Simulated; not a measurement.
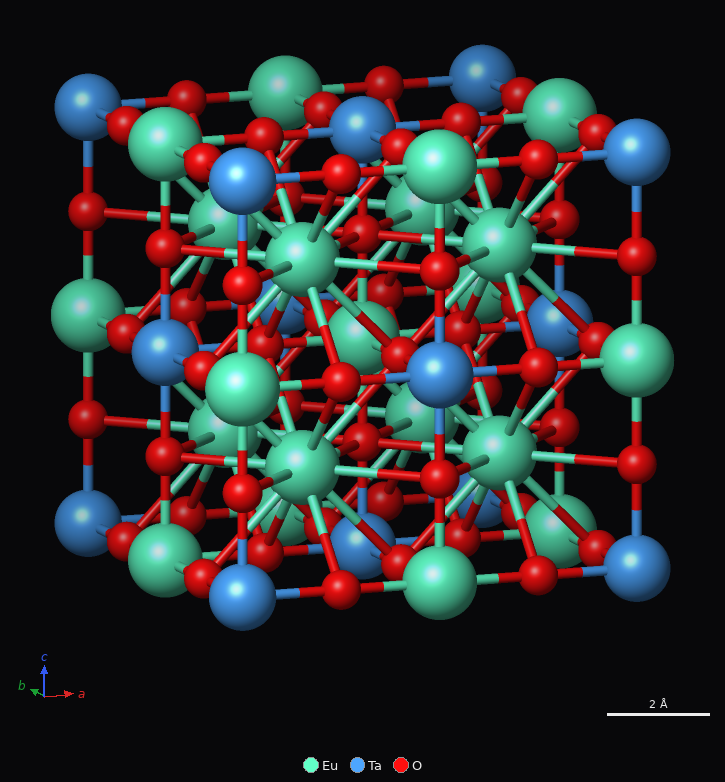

The input geometry (ball-and-stick view of the cell 4 times as large as that of the calculation, set on its symmetry axes, seen slightly off an axis). An atom can appear more than once, as a periodic image.

## Single-point calculation, with input and output: Eu₃TaO₆ (part 1 of 2)

Eu₃TaO₆ (Fm-3m, 10 atoms in the cell), computed with DFT r2SCAN+U, scalar-relativistic, plane waves, PAW, Ueff = 4 eV on Eu atom 1 f; Ueff = 4 eV on Eu atom 2 f; Ueff = 4 eV on Eu atom 3 f; Ueff = 4 eV on Ta atom 4 d, spin-polarised.

The structure derives from an entry of the Crystallography Open Database. It belongs to a series of runs on one base structure; here: natural orbitals of the symmetric run, filled by rank. Figures and captions count atoms from 1; the log counts them from 0 in places.

Input:
```yaml
crystal:
  lattice:
    - [0.0, 4.15450037, 4.15450037]
    - [4.15450037, 0.0, 4.15450037]
    - [4.15450037, 4.15450037, 0.0]
  atoms:
    - { symbol: Eu, position: [0.5, 0.5, 0.5], spin: 6.0 }
    - { symbol: Eu, position: [0.25, 0.25, 0.25], spin: 6.0 }
    - { symbol: Eu, position: [0.75, 0.75, 0.75], spin: -6.0 }
    - { symbol: Ta, position: [0.0, 0.0, 0.0], spin: -2.0 }
    - { symbol: O, position: [0.75, 0.25, 0.25] }
    - { symbol: O, position: [0.25, 0.75, 0.25] }
    - { symbol: O, position: [0.25, 0.75, 0.75] }
    - { symbol: O, position: [0.75, 0.25, 0.75] }
    - { symbol: O, position: [0.25, 0.25, 0.75] }
    - { symbol: O, position: [0.75, 0.75, 0.25] }
basis:
  ecutwfc: 500
  ecutrho_ratio: 4
kpoints:
  mp_grid: { grid: [4, 4, 4] }
hamiltonian:
  xc: r2scan
  hubbard:
    sites:
      - { site: 0, l: f, u_eff: 4.0, starting_ns: [{ spin: up, occupation_matrix: s0up }, { spin: down, occupation_matrix: s0down }] }
      - { site: 1, l: f, u_eff: 4.0, starting_ns: [{ spin: up, occupation_matrix: s1up }, { spin: down, occupation_matrix: s1down }] }
      - { site: 2, l: f, u_eff: 4.0, starting_ns: [{ spin: up, occupation_matrix: s2up }, { spin: down, occupation_matrix: s2down }] }
      - { site: 3, l: d, u_eff: 4.0, starting_ns: [{ spin: up, occupation_matrix: s3up }, { spin: down, occupation_matrix: s3down }] }
    occupation_matrices:
      s0up:
        matrix:
          - [0.02, 0.0, 0.0, 0.0, 0.0, 0.0, 0.0]
          - [0.0, 0.97, 0.0, 0.0, 0.0, 0.0, 0.0]
          - [0.0, 0.0, 0.97, 0.0, 0.0, 0.0, 0.0]
          - [0.0, 0.0, 0.0, 0.97, 0.0, 0.0, 0.0]
          - [0.0, 0.0, 0.0, 0.0, 0.97, 0.0, 0.0]
          - [0.0, 0.0, 0.0, 0.0, 0.0, 0.97, 0.0]
          - [0.0, 0.0, 0.0, 0.0, 0.0, 0.0, 0.97]
      s0down:
        matrix:
          - [0.02, 0.0, 0.0, 0.0, 0.0, 0.0, 0.0]
          - [0.0, 0.02, 0.0, 0.0, 0.0, 0.0, 0.0]
          - [0.0, 0.0, 0.02, 0.0, 0.0, 0.0, 0.0]
          - [0.0, 0.0, 0.0, 0.02, 0.0, 0.0, 0.0]
          - [0.0, 0.0, 0.0, 0.0, 0.02, 0.0, 0.0]
          - [0.0, 0.0, 0.0, 0.0, 0.0, 0.02, 0.0]
          - [0.0, 0.0, 0.0, 0.0, 0.0, 0.0, 0.02]
      s1up:
        matrix:
          - [0.97, 0.0, 0.0, 0.0, 0.0, 0.0, 0.0]
          - [0.0, 0.97, 0.0, 0.0, 0.0, 0.0, 0.0]
          - [0.0, 0.0, 0.97, 0.0, 0.0, 0.0, 0.0]
          - [0.0, 0.0, 0.0, 0.97, 0.0, 0.0, 0.0]
          - [0.0, 0.0, 0.0, 0.0, 0.02, 0.0, 0.0]
          - [0.0, 0.0, 0.0, 0.0, 0.0, 0.97, 0.0]
          - [0.0, 0.0, 0.0, 0.0, 0.0, 0.0, 0.97]
      s1down:
        matrix:
          - [0.02, 0.0, 0.0, 0.0, 0.0, 0.0, 0.0]
          - [0.0, 0.02, 0.0, 0.0, 0.0, 0.0, 0.0]
          - [0.0, 0.0, 0.02, 0.0, 0.0, 0.0, 0.0]
          - [0.0, 0.0, 0.0, 0.02, 0.0, 0.0, 0.0]
          - [0.0, 0.0, 0.0, 0.0, 0.02, 0.0, 0.0]
          - [0.0, 0.0, 0.0, 0.0, 0.0, 0.02, 0.0]
          - [0.0, 0.0, 0.0, 0.0, 0.0, 0.0, 0.02]
      s2up:
        matrix:
          - [0.02, 0.0, 0.0, 0.0, 0.0, 0.0, 0.0]
          - [0.0, 0.02, 0.0, 0.0, 0.0, 0.0, 0.0]
          - [0.0, 0.0, 0.02, 0.0, 0.0, 0.0, 0.0]
          - [0.0, 0.0, 0.0, 0.02, 0.0, 0.0, 0.0]
          - [0.0, 0.0, 0.0, 0.0, 0.02, 0.0, 0.0]
          - [0.0, 0.0, 0.0, 0.0, 0.0, 0.02, 0.0]
          - [0.0, 0.0, 0.0, 0.0, 0.0, 0.0, 0.02]
      s2down:
        matrix:
          - [0.97, 0.0, 0.0, 0.0, 0.0, 0.0, 0.0]
          - [0.0, 0.97, 0.0, 0.0, 0.0, 0.0, 0.0]
          - [0.0, 0.0, 0.97, 0.0, 0.0, 0.0, 0.0]
          - [0.0, 0.0, 0.0, 0.97, 0.0, 0.0, 0.0]
          - [0.0, 0.0, 0.0, 0.0, 0.02, 0.0, 0.0]
          - [0.0, 0.0, 0.0, 0.0, 0.0, 0.97, 0.0]
          - [0.0, 0.0, 0.0, 0.0, 0.0, 0.0, 0.97]
      s3up:
        matrix:
          - [0.02, 0.0, 0.0, 0.0, 0.0]
          - [0.0, 0.02, 0.0, 0.0, 0.0]
          - [0.0, 0.0, 0.02, 0.0, 0.0]
          - [0.0, 0.0, 0.0, 0.02, 0.0]
          - [0.0, 0.0, 0.0, 0.0, 0.02]
      s3down:
        matrix:
          - [0.97, 0.0, 0.0, 0.0, 0.0]
          - [0.0, 0.02, 0.0, 0.0, 0.0]
          - [0.0, 0.0, 0.02, 0.0, 0.0]
          - [0.0, 0.0, 0.0, 0.97, 0.0]
          - [0.0, 0.0, 0.0, 0.0, 0.02]
    ns_hold: { iters: 10 }
scf:
  occupations: { method: gaussian, width: 0.05 }
  lower_state_search: "off"
  max_iter: 150
output:
  forces: true
  stress: true
  eigenvalues: true
  populations: true
  hubbard:
    sites:
      - { site: 0, l: f }
      - { site: 1, l: f }
      - { site: 2, l: f }
      - { site: 3, l: d }
  write_density: true
  write_potential: true
  elf: true
  volumetric_format: npy
magnetization:
  spin_polarized: true
```

Hardware: 8 threads of Intel Xeon @ 2.90GHz (Ice Lake), 64 GiB of memory available, shared host.

Command:
```bash
dft run input.yaml --threads 8 --pin off --max-ram 12288MiB --backend cpu --events-out ev --progress --plain --runs-dir out
```

Log:
```
Warning: crystal.symmetry: narrowed to the stabiliser of the occupation matrices — unitary ops 24 → 8; lowered by the specified shell (site 0, l: f); largest admitted image defect 1.3e-15, smallest excluded 9.5e-1 — at a splitting's scale: the group the occupation matrices' own texture admits
Eu: projections on atomic orbitals take those of the free atom [Kr 4d10] 4f7 5s2 5p6 5d0 6s2, of charge +0.00 (hamiltonian.pseudopotentials.projection_atoms); the dataset's partial waves leave at most 1.0e-3 of an orbital's norm unspanned inside its sphere
Ta: projections on atomic orbitals take those of the free atom [Kr 4d10 4f14] 5s2 5p6 5d3 6s2, of charge +0.00 (hamiltonian.pseudopotentials.projection_atoms); the dataset's partial waves leave at most 6.0e-5 of an orbital's norm unspanned inside its sphere
O: projections on atomic orbitals take those of the free atom [He] 2s2 2p4, of charge +0.00 (hamiltonian.pseudopotentials.projection_atoms); the dataset's partial waves leave at most 1.9e-8 of an orbital's norm unspanned inside its sphere
Engine: dft, x86_64-unknown-linux-gnu
Pseudopotentials: kind: paw
Pseudopotential: Eu, paw, valence charge 17, recommended cutoff 500 eV (meta_gga), Eu.paw
Pseudopotential: Ta, paw, valence charge 13, recommended cutoff 500 eV (meta_gga), Ta.paw
Pseudopotential: O, paw, valence charge 6, recommended cutoff 500 eV (meta_gga), O.paw
Functional definition: r2SCAN
  parameter k0 = 0.174
  parameter k1 = 0.065
  parameter a1 = 4.9479
  exchange = r2scan_x(k0 = k0, k1 = k1, a1 = a1)
  correlation = r2scan_c
Crystal: 10 atoms, lattice volume = 143.412 Å³
Basis set: ecut = 500 eV, 3695 PW (Γ), exchange–correlation on 180×180×180 points (64 copies of the dense FFT grid, shifted against one another)
Bands: 72, of which v1, the nominal top of the filled ones, is band 50 counted from 1 (49 counted from 0)
Symmetry: 8 space group operations
k-points: 13 of 64 (time reversal used)
Non-local potential: Eu, projectors of the file, l = 0: 3, l = 1: 2, l = 2: 2, l = 3: 3
Non-local potential: Ta, projectors of the file, l = 0: 3, l = 1: 2, l = 2: 2, l = 3: 1
Non-local potential: O, projectors of the file, l = 0: 2, l = 1: 2, l = 2: 1
PAW form: soft (Blöchl's): semilocal exchange-correlation on the pseudo side does not see the compensation charge
PAW frozen core: Eu, regenerated for the run's functional (the file was generated under x = pbe(κ = 0.804, μ = 0.2195149727645171), c = pbe(β = 0.06672455060314922))
PAW frozen core: Ta, regenerated for the run's functional (the file was generated under x = pbe(κ = 0.804, μ = 0.2195149727645171), c = pbe(β = 0.06672455060314922))
PAW frozen core: O, regenerated for the run's functional (the file was generated under x = pbe(κ = 0.804, μ = 0.2195149727645171), c = pbe(β = 0.06672455060314922))
PAW one-centre angular grid: Eu, 2702 points (default); XC on 160 Gauss nodes
PAW one-centre angular grid: Ta, 590 points (default); XC on 160 Gauss nodes
PAW one-centre angular grid: O, 302 points (default); XC on 160 Gauss nodes
Initial density: superposition of atomic densities (chi_scale 0.1, normalization cell, long waves kept (reshape's long-wave potential 0.07 eV rms))
Starting moments: Σ|m| = 20 μB on 4 of 10 sites
Initial wavefunctions: pseudopotential atomic-orbital guess
Functional: x = r2scan, c = r2scan; τ floored in thin density (d = 2e-4 eV/Å³)
SCF iter   1: F=—  HF=-39699.335350 eV  |F-HF|=—  |Δ(HF+E_count)|=         —  Δρ=2.46e-1 (↑2.18e-1 ↓2.46e-1)  dr2=6.78e1  dr2_τ=1.56e0  dr2_m=6.08e1  M=3.919 μB ∫|m|=20.031 μB  β_m=0.30  ethr=3.10e-3  ⟨swp⟩=6.3  Hψ=6779  notcnv=0  defer=109
preconditioner: auto → Resta (q_TF=auto, 2.569 Å⁻¹)  ε∞=4.8  [insulator: Δε(μ)=0.073 eV  Ē_g=14.795 eV  σ=0.050 eV  W_gap=0.57  n_scr=50 (ndim 8)  ℏωp=28.8 eV  f_vac=0.000  D(μ)=5.05/eV (n_scr^D=50)  ε∞_Penn≈4.8]
spin=Collinear: Resta preconditioning applied to the charge; magnetization (m = ρ↑ − ρ↓) channel mixes plain (no charge-response kernel on spin).
SCF iter   2: F=—  HF=-39693.431624 eV  |F-HF|=—  |Δ(HF+E_count)|=    5.90e0  Δρ=2.20e-1 (↑2.15e-1 ↓2.20e-1)  dr2=1.22e1  dr2_τ=6.33e-1  dr2_m=5.89e1  M=6.000 μB ∫|m|=20.876 μB  β_m=0.30  ethr=3.10e-3  ⟨swp⟩=4.3  Hψ=4134  notcnv=0  defer=406  κ⁻¹=1.0e0(r=1)
SCF iter   3: F=—  HF=-39696.258854 eV  |F-HF|=—  |Δ(HF+E_count)|=    2.83e0  Δρ=1.62e-1 (↑1.62e-1 ↓1.16e-1)  dr2=2.22e1  dr2_τ=2.76e-1  dr2_m=2.28e1  M=6.107 μB ∫|m|=20.492 μB  β_m=0.30  ethr=3.10e-3  ⟨swp⟩=4.0  Hψ=3723  notcnv=0  defer=397  κ⁻¹=2.7e-1(r=2)
SCF iter   4: F=—  HF=-39697.554179 eV  |F-HF|=—  |Δ(HF+E_count)|=    1.30e0  Δρ=1.15e-1 (↑1.15e-1 ↓1.11e-1)  dr2=3.60e0  dr2_τ=1.44e-1  dr2_m=1.57e1  M=5.996 μB ∫|m|=20.778 μB  β_m=0.30  ethr=3.10e-3  ⟨swp⟩=3.8  Hψ=2728  notcnv=0  defer=358  κ⁻¹=2.0e-2(r=3)
SCF iter   5: F=—  HF=-39698.421383 eV  |F-HF|=—  |Δ(HF+E_count)|=   8.67e-1  Δρ=8.55e-2 (↑5.51e-2 ↓8.55e-2)  dr2=2.54e0  dr2_τ=8.58e-2  dr2_m=6.18e0  M=5.245 μB ∫|m|=20.560 μB  β_m=0.30  ethr=3.10e-3  ⟨swp⟩=2.8  Hψ=2928  notcnv=0  defer=374  κ⁻¹=1.5e-2(r=4)
SCF iter   6: F=—  HF=-39698.925811 eV  |F-HF|=—  |Δ(HF+E_count)|=   5.04e-1  Δρ=6.29e-2 (↑6.19e-2 ↓6.29e-2)  dr2=1.37e0  dr2_τ=5.68e-2  dr2_m=4.62e0  M=5.957 μB ∫|m|=20.778 μB  β_m=0.30  ethr=2.54e-3  ⟨swp⟩=2.6  Hψ=1690  notcnv=0  defer=374  κ⁻¹=8.4e-4(r=5)
SCF iter   7: F=—  HF=-39699.179464 eV  |F-HF|=—  |Δ(HF+E_count)|=   2.54e-1  Δρ=4.28e-2 (↑4.28e-2 ↓3.42e-2)  dr2=3.71e-1  dr2_τ=3.09e-2  dr2_m=1.89e0  M=6.086 μB ∫|m|=20.663 μB  β_m=0.30  ethr=1.37e-3  ⟨swp⟩=3.0  Hψ=3327  notcnv=0  defer=375  κ⁻¹=1.8e-5(r=6)
SCF iter   8: F=—  HF=-39699.338187 eV  |F-HF|=—  |Δ(HF+E_count)|=   1.59e-1  Δρ=3.45e-2 (↑3.45e-2 ↓3.24e-2)  dr2=4.85e-1  dr2_τ=2.01e-2  dr2_m=1.37e0  M=6.000 μB ∫|m|=20.758 μB  β_m=1.20  ethr=3.71e-4  ⟨swp⟩=2.3  Hψ=1904  notcnv=0  defer=380
Mixer restart at iter 8: flushing history
spin-set hold released at iteration 8 (site moments contracting): the magnetisation degrees of freedom join the quasi-Newton model from the next iteration; the mixer history was flushed
SCF iter   9: F=—  HF=-39698.502553 eV  |F-HF|=—  |Δ(HF+E_count)|=   8.36e-1  Δρ=1.13e-2 (↑1.13e-2 ↓9.13e-3)  dr2=1.61e-2  dr2_τ=1.98e-2  dr2_m=1.32e-1  M=6.035 μB ∫|m|=20.537 μB  β_m=1.20  ethr=3.71e-4  ⟨swp⟩=3.1  Hψ=3651  notcnv=0  defer=389  κ⁻¹=1.0e0(r=1)
SCF iter  10: F=—  HF=-39699.145718 eV  |F-HF|=—  |Δ(HF+E_count)|=   6.43e-1  Δρ=6.43e-3 (↑6.43e-3 ↓3.22e-3)  dr2=1.07e-1  dr2_τ=3.75e-4  dr2_m=1.40e-2  M=6.056 μB ∫|m|=20.614 μB  β_m=1.20  ethr=1.61e-5  ⟨swp⟩=2.5  Hψ=3514  notcnv=0  defer=391  κ⁻¹=2.5e-2(r=2)
SCF iter  11: F=—  HF=-39699.202971 eV  |F-HF|=—  |Δ(HF+E_count)|=   5.73e-2  Δρ=3.68e-3 (↑3.68e-3 ↓1.88e-3)  dr2=4.65e-2  dr2_τ=3.24e-4  dr2_m=2.74e-3  M=6.067 μB ∫|m|=20.584 μB  β_m=1.20  ethr=1.61e-5  ⟨swp⟩=2.0  Hψ=2900  notcnv=0  defer=391  κ⁻¹=1.6e-2(r=3)
Mixer restart at iter 11: flushing history
SCF iter  12: F=-39704.296374 eV  HF=-39699.208911 eV  |F-HF|=5.09e0  |Δ(HF+E_count)|=         —  Δρ=3.72e-3 (↑3.72e-3 ↓1.94e-3)  dr2=4.80e-2  dr2_τ=3.23e-4  dr2_m=2.84e-3  M=6.066 μB ∫|m|=20.585 μB  β_m=1.20  ethr=1.61e-5  ⟨swp⟩=1.0  Hψ=1585  notcnv=0  defer=391
SCF iter  13: F=-39704.705477 eV  HF=-39701.933280 eV  |F-HF|=2.77e0  |Δ(HF+E_count)|=    2.72e0  Δρ=8.60e-3 (↑6.83e-3 ↓8.60e-3)  dr2=2.86e-1  dr2_τ=9.38e-4  dr2_m=2.63e-2  M=6.000 μB ∫|m|=20.606 μB  β_m=1.20  ethr=1.61e-5  ⟨swp⟩=3.9  Hψ=4133  notcnv=0  defer=392  κ⁻¹=1.0e0(r=1)
SCF iter  14: F=-39705.029283 eV  HF=-39704.707872 eV  |F-HF|=3.21e-1  |Δ(HF+E_count)|=    2.77e0  Δρ=1.11e-2 (↑1.03e-2 ↓1.11e-2)  dr2=2.26e-2  dr2_τ=1.13e-2  dr2_m=1.46e-1  M=6.000 μB ∫|m|=20.324 μB  β_m=1.20  ethr=1.61e-5  ⟨swp⟩=4.1  Hψ=4742  notcnv=0  defer=413  κ⁻¹=1.5e-1(r=2)
SCF iter  15: F=-39705.072216 eV  HF=-39705.091379 eV  |F-HF|=1.92e-2  |Δ(HF+E_count)|=   3.84e-1  Δρ=3.43e-3 (↑2.82e-3 ↓3.43e-3)  dr2=2.03e-2  dr2_τ=1.33e-3  dr2_m=6.31e-3  M=6.000 μB ∫|m|=20.214 μB  β_m=1.20  ethr=1.61e-5  ⟨swp⟩=2.8  Hψ=3833  notcnv=0  defer=418  κ⁻¹=5.6e-2(r=3)
SCF iter  16: F=-39705.090907 eV  HF=-39705.087894 eV  |F-HF|=3.01e-3  |Δ(HF+E_count)|=   3.48e-3  Δρ=1.44e-3 (↑1.29e-3 ↓1.44e-3)  dr2=7.98e-3  dr2_τ=1.11e-4  dr2_m=2.57e-4  M=6.000 μB ∫|m|=20.209 μB  β_m=1.20  ethr=1.61e-5  ⟨swp⟩=2.0  Hψ=2977  notcnv=0  defer=418  κ⁻¹=1.9e-3(r=4)
SCF iter  17: F=-39705.095791 eV  HF=-39705.093961 eV  |F-HF|=1.83e-3  |Δ(HF+E_count)|=   6.07e-3  Δρ=7.73e-4 (↑6.52e-4 ↓7.73e-4)  dr2=2.79e-3  dr2_τ=3.59e-5  dr2_m=1.56e-4  M=6.000 μB ∫|m|=20.210 μB  β_m=1.20  ethr=7.98e-6  ⟨swp⟩=2.2  Hψ=2903  notcnv=0  defer=418  κ⁻¹=6.1e-4(r=5)
SCF iter  18: F=-39705.096797 eV  HF=-39705.097963 eV  |F-HF|=1.17e-3  |Δ(HF+E_count)|=   4.00e-3  Δρ=3.28e-4 (↑2.70e-4 ↓3.28e-4)  dr2=4.60e-4  dr2_τ=8.45e-6  dr2_m=2.04e-5  M=6.000 μB ∫|m|=20.221 μB  β_m=1.20  ethr=2.79e-6  ⟨swp⟩=2.5  Hψ=2888  notcnv=0  defer=418  κ⁻¹=9.0e-5(r=6)
SCF iter  19: F=-39705.097623 eV  HF=-39705.097734 eV  |F-HF|=1.11e-4  |Δ(HF+E_count)|=   2.29e-4  Δρ=1.31e-4 (↑1.25e-4 ↓1.31e-4)  dr2=7.64e-5  dr2_τ=1.43e-6  dr2_m=1.74e-6  M=6.000 μB ∫|m|=20.223 μB  β_m=1.20  ethr=4.60e-7  ⟨swp⟩=2.0  Hψ=3353  notcnv=0  defer=418  κ⁻¹=1.8e-5(r=7)
SCF iter  20: F=-39705.097851 eV  HF=-39705.097852 eV  |F-HF|=9.57e-7  |Δ(HF+E_count)|=   1.18e-4  Δρ=1.03e-4 (↑1.01e-4 ↓1.03e-4)  dr2=4.22e-5  dr2_τ=7.09e-7  dr2_m=3.99e-7  M=6.000 μB ∫|m|=20.224 μB  β_m=1.20  ethr=7.64e-8  ⟨swp⟩=2.0  Hψ=2759  notcnv=0  defer=418  κ⁻¹=2.3e-6(r=8)
SCF iter  21: F=-39705.097865 eV  HF=-39705.097863 eV  |F-HF|=2.35e-6  |Δ(HF+E_count)|=   1.15e-5  Δρ=2.34e-5 (↑2.34e-5 ↓2.32e-5)  dr2=1.75e-6  dr2_τ=5.70e-8  dr2_m=1.43e-7  M=6.000 μB ∫|m|=20.225 μB  β_m=1.20  ethr=4.22e-8  ⟨swp⟩=2.0  Hψ=2715  notcnv=0  defer=418  κ⁻¹=1.5e-7(r=8)
SCF iter  22: F=-39705.097866 eV  HF=-39705.097865 eV  |F-HF|=1.32e-6  |Δ(HF+E_count)|=   1.58e-6  Δρ=1.55e-5 (↑1.54e-5 ↓1.55e-5)  dr2=7.43e-7  dr2_τ=2.18e-8  dr2_m=3.88e-9  M=6.000 μB ∫|m|=20.225 μB  β_m=1.20  ethr=1.75e-9  ⟨swp⟩=2.0  Hψ=2658  notcnv=0  defer=418  κ⁻¹=5.7e-7(r=8)
SCF iter  23: F=-39705.097866 eV  HF=-39705.097866 eV  |F-HF|=2.32e-8  |Δ(HF+E_count)|=   1.60e-6  Δρ=6.22e-6 (↑6.22e-6 ↓6.00e-6)  dr2=1.03e-7  dr2_τ=1.91e-9  dr2_m=9.44e-9  M=6.000 μB ∫|m|=20.225 μB  β_m=1.20  ethr=7.43e-10  ⟨swp⟩=2.0  Hψ=2721  notcnv=0  defer=418  κ⁻¹=2.6e-6(r=8)
SCF iter  24: F=-39705.097866 eV  HF=-39705.097866 eV  |F-HF|=4.48e-8  |Δ(HF+E_count)|=   4.04e-8  Δρ=3.63e-6 (↑3.63e-6 ↓3.38e-6)  dr2=3.38e-8  dr2_τ=3.52e-10  dr2_m=5.29e-9  M=6.000 μB ∫|m|=20.225 μB  β_m=1.20  ethr=1.00e-10  ⟨swp⟩=23.4  Hψ=17504  notcnv=0  κ⁻¹=1.8e-6(r=8)
SCF iter  25: F=-39705.097866 eV  HF=-39705.097866 eV  |F-HF|=8.10e-9  |Δ(HF+E_count)|=   2.59e-8  Δρ=1.75e-6 (↑1.70e-6 ↓1.75e-6)  dr2=9.94e-9  dr2_τ=1.30e-10  dr2_m=1.03e-9  M=6.000 μB ∫|m|=20.225 μB  ethr=3.38e-11  ⟨swp⟩=8.7  Hψ=9772  notcnv=0
WARN: hamiltonian.hubbard: on 3 of 8 specified blocks the occupation matrix of this SCF's result fails the test of the specified filling. At site 1 ↑ (sites count from 0 in the list of atoms of the cell that this SCF solves) the least filled combination of the orbitals specified full has occupation 0.999, and the fullest combination of the orbitals specified empty has occupation 0.993; the filling counts as kept where the first is at least 0.75 and exceeds the second by more than 0.25. The same holds at site 2 ↓, site 3 ↓. The state of this SCF's result may not hold the specified filling, though these bounds can also misjudge a state that does. This warning does not say which state is lower in energy, or whether the specified filling is a self-consistent state at all; see hamiltonian.hubbard.sites[].starting_ns, Limitations, and scf.initial_density.shell_occupations in the input reference
SCF 1 converged in 25 iterations: F = -39705.097866 eV  dr2 = 9.94e-9
  greatest PAW one-centre occupation: 0.998 electrons in one spin orbital (limit 2), on the Ta atom at site 3 (counted from 0), in its partial waves of l = 0
```

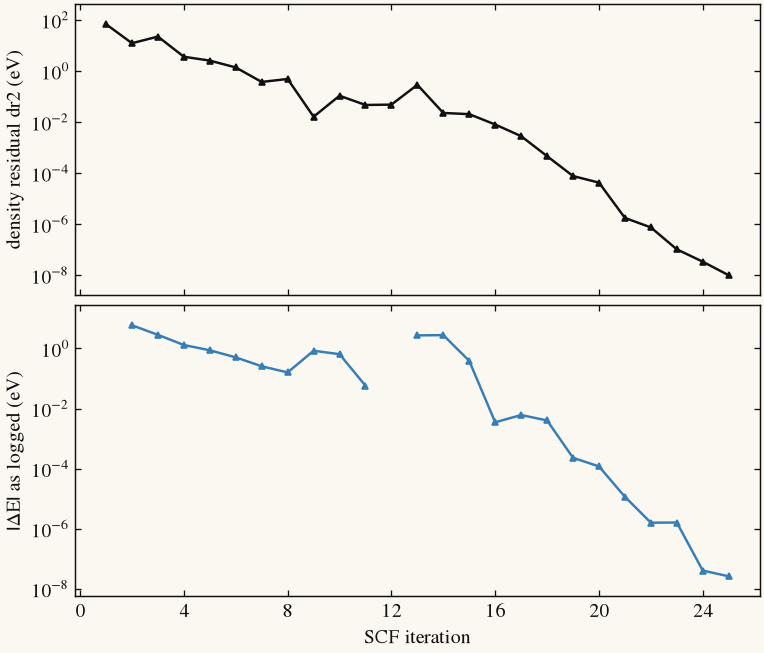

Convergence of the self-consistent field: density residual dr2 and size of the energy change against the SCF iteration. The residual falls unevenly and jumps up by a factor of two or more 2 times on the way down.

The run behind this (10 atoms in its input) took 34 s on 8 threads of Intel Xeon Platinum 8375C (Ice Lake). The machine was shared with other jobs. The program was a development build.
